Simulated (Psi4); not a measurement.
# HBS (hydrogen boron sulfide) at CAM-B3LYP/def2-TZVPPD

Aim: the energy change on altering one bond length of HBS (hydrogen boron sulfide) at CAM-B3LYP/def2-TZVPPD, from 2 runs. 

The results are computed with Psi4 1.11.

**Measured values to compare with.**

From NIST CCCBDB, for the gas: dipole moment 1.3 D.

The results are compared with them further down.

## (1) The molecule

HBS has 3 atoms, charge 0, and is taken as a singlet. As SMILES, `B=S`. The shape is that of a PBE0-D4/def2-TZVP optimisation.

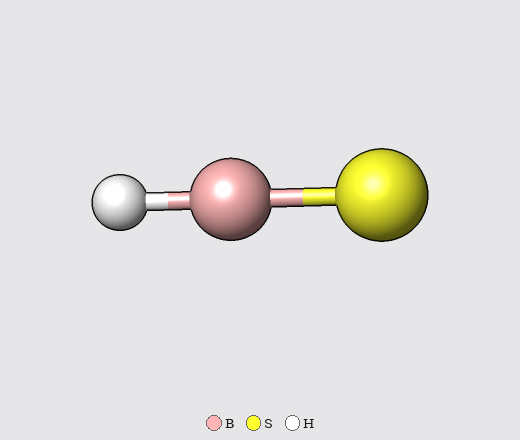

Viewed from a chosen angle; boron pink, sulfur yellow, hydrogen white.

## (2) The energy at CAM-B3LYP/def2-TZVPPD

bhs.json reads:

```json
{
 "schema_name": "qcschema_input",
 "schema_version": 1,
 "molecule": {
  "schema_name": "qcschema_molecule",
  "schema_version": 2,
  "symbols": ["B", "S", "H"],
  "geometry": [-0.07305681, -0.02751441, 0.2546406, 0.75432198, 0.27899917, -2.63293651, -0.68126517, -0.25148475, 2.37827702],
  "molecular_charge": 0,
  "molecular_multiplicity": 1,
  "fix_symmetry": "c1"
 },
 "driver": "energy",
 "model": {
  "method": "cam-b3lyp",
  "basis": "def2-TZVPPD"
 },
 "keywords": {
  "puream": true,
  "e_convergence": 1e-09,
  "d_convergence": 1e-08,
  "scf_type": "pk",
  "dft_radial_points": 99,
  "dft_spherical_points": 590,
  "scf_properties": ["DIPOLE", "MULLIKEN_CHARGES", "WIBERG_LOWDIN_INDICES"]
 }
}
```

Run with:

```console
$ psi4 --qcschema bhs.json -n 1 --memory 2200MB
```

stdout:

```text
[...]
  Running in c1 symmetry.
[...]
  Nuclear repulsion =   31.801084817391228
[...]
  Multiplicity = 1
[...]
  Nalpha       = 11
  Nbeta        = 11
[...]
    Number of basis functions: 105
[...]
   @RKS iter   1:  -423.60772460589146   -5.00640e-01   3.96227e-03 ADIIS/DIIS
[...]
   @RKS iter   9:  -423.66117082980429   -3.06954e-11   9.51501e-09 DIIS
[...]
    Orbital Energies [Eh]
    ---------------------
    Doubly Occupied:
       1A    -88.923995     2A     -8.005085     3A     -6.882265
       4A     -5.964976     5A     -5.964822     6A     -5.964822
       7A     -0.811875     8A     -0.555925     9A     -0.447628
      10A     -0.360654    11A     -0.360654
[...]
  @RKS Final Energy:  -423.66117082980429
   => Energetics <=
    Nuclear Repulsion Energy =             31.8010848173912279
    One-Electron Energy =                -646.7021779708300073
    Two-Electron Energy =                 214.0252091549979525
    DFT Exchange-Correlation Energy =     -22.7852868313634431
    Empirical Dispersion Energy =           0.0000000000000000
    VV10 Nonlocal Energy =                  0.0000000000000000
    Total Energy =                       -423.6611708298042913
[...]
 Multipole Moments:
 ------------------------------------------------------------------------------------
     Multipole            Electronic (a.u.)      Nuclear  (a.u.)        Total (a.u.)
 ------------------------------------------------------------------------------------
 L = 1.  Multiply by 2.5417464519 to convert [e a0] to [Debye]
 Dipole X            :          0.4774297           -1.0652455           -0.5878158
 Dipole Y            :          0.0488528           -0.1098396           -0.0609868
 Dipole Z            :          0.0000000            0.0000000            0.0000000
 Magnitude           :                                                    0.5909711
[...]
  Mulliken Charges: (a.u.)
   Center  Symbol    Alpha    Beta     Spin     Total
       1     B     2.41757  2.41757  0.00000  0.16486
       2     S     8.12797  8.12797  0.00000 -0.25593
       3     H     0.45446  0.45446  0.00000  0.09108
   Total alpha = 11.00000, Total beta = 11.00000, Total charge =  0.00000
  Wiberg Bond Indices using Orthogonal Lowdin Orbitals:
[...]
```

The result, in JSON:

```text
{
 "driver": "energy",
 "model": {
  "method": "cam-b3lyp",
  "basis": "def2-TZVPPD"
 },
 "success": true,
 "return_result": -423.6611708298043,
 "properties": {
  "calcinfo_nbasis": 105,
  "calcinfo_nmo": 105,
  "calcinfo_nalpha": 11,
  "calcinfo_nbeta": 11,
  "calcinfo_natom": 3,
  "nuclear_repulsion_energy": 31.801084817391228,
  "return_energy": -423.6611708298043,
  "scf_one_electron_energy": -646.70217797083,
  "scf_two_electron_energy": 214.02520915499795,
  "scf_xc_energy": -22.785286831363443,
  "scf_dipole_moment": [-0.5878158216383527, -0.06098683990595438, 1.0069283584228413e-10],
  "scf_total_energy": -423.6611708298043,
  "scf_iterations": 9
 }
}
```

Wall time 7.8 s (1 thread of Intel Xeon 6975P-C (Granite Rapids), shared host); peak memory 1 GiB.

## (3) The distorted shape

calc.in reads:

```
memory 2200 mb

molecule system {
  0 1
  B      0.009618     0.003218    -0.033820
  S      0.447448     0.165418    -1.561860
  H     -0.360510    -0.133080     1.258530
  symmetry c1
}

set {
  puream               true
  e_convergence        1e-09
  d_convergence        1e-08
  scf_type             pk
  dft_radial_points    99
  dft_spherical_points 590
}

energy_value, wavefunction = energy('cam-b3lyp/def2-TZVPPD', return_wfn=True)
oeprop(wavefunction, 'MAYER_INDICES', 'DIPOLE', 'MULLIKEN_CHARGES')
```

Run with:

```console
$ psi4 -n 1 calc.in calc.out
```

calc.out:

```text
[...]
  Running in c1 symmetry.
[...]
  Nuclear repulsion =   31.324854810120019
[...]
  Multiplicity = 1
[...]
  Nalpha       = 11
  Nbeta        = 11
[...]
    Number of basis functions: 105
[...]
   @RKS iter   1:  -423.59547401081426   -5.11735e-01   3.98979e-03 DIIS/ADIIS
[...]
   @RKS iter  10:  -423.64867174288690   -1.25056e-12   1.47562e-09 DIIS
[...]
    Orbital Energies [Eh]
    ---------------------
    Doubly Occupied:
       1A    -88.925925     2A     -8.006985     3A     -6.897362
       4A     -5.966983     5A     -5.966665     6A     -5.966665
       7A     -0.814025     8A     -0.528479     9A     -0.442917
      10A     -0.362207    11A     -0.362207
[...]
  @RKS Final Energy:  -423.64867174288690
   => Energetics <=
    Nuclear Repulsion Energy =             31.3248548101200193
    One-Electron Energy =                -645.7530687060466335
    Two-Electron Energy =                 213.5290408145322658
    DFT Exchange-Correlation Energy =     -22.7494986614925345
    Empirical Dispersion Energy =           0.0000000000000000
    VV10 Nonlocal Energy =                  0.0000000000000000
    Total Energy =                       -423.6486717428869042
[...]
 Multipole Moments:
 ------------------------------------------------------------------------------------
     Multipole            Electronic (a.u.)      Nuclear  (a.u.)        Total (a.u.)
 ------------------------------------------------------------------------------------
 L = 1.  Multiply by 2.5417464519 to convert [e a0] to [Debye]
 Dipole X            :          0.6668890           -1.2295574           -0.5626684
 Dipole Y            :          0.0684253           -0.1267926           -0.0583673
 Dipole Z            :         -0.0000000           -0.0000000           -0.0000000
 Magnitude           :                                                    0.5656876
[...]
  Mulliken Charges: (a.u.)
   Center  Symbol    Alpha    Beta     Spin     Total
       1     B     2.38063  2.38063  0.00000  0.23874
       2     S     8.12680  8.12680  0.00000 -0.25361
       3     H     0.49256  0.49256  0.00000  0.01487
   Total alpha = 11.00000, Total beta = 11.00000, Total charge = -0.00000
  Mayer Bond Indices:
[...]
```

Wall time 8.1 s (1 thread of Intel Xeon 6975P-C (Granite Rapids), shared host); peak memory 1 GiB.

## (4) Results

Level: CAM-B3LYP/def2-TZVPPD.

```
                                                         quantity          value
                                        first shape: total energy  -423.66117 Eh
                                       first shape: dipole moment         1.50 D
                                         first shape: HOMO energy       -9.81 eV
                                         first shape: LUMO energy       -0.17 eV
                                       first shape: HOMO–LUMO gap        9.65 eV
                                    distorted shape: total energy  -423.64867 Eh
                                   distorted shape: dipole moment         1.44 D
                                     distorted shape: HOMO energy       -9.86 eV
                                     distorted shape: LUMO energy       -0.17 eV
                                   distorted shape: HOMO–LUMO gap        9.68 eV
energy change with the B1–H3 bond stretched from 1.175 to 1.351 Å       0.340 eV
```

**Reading.** With the B1–H3 bond stretched from 1.175 to 1.351 Å the energy rises by 0.34 eV (32.8 kJ/mol). The first shape isn't relaxed at this level, so the change isn't measured from a minimum. Experiment gives 1.30 D for the dipole moment (NIST CCCBDB), so the computed value is 0.20 D (16 %) too high. Mulliken charges (distorted shape) run from -0.25 on S2 to +0.24 on B1; in a basis this large or diffuse they mean little.
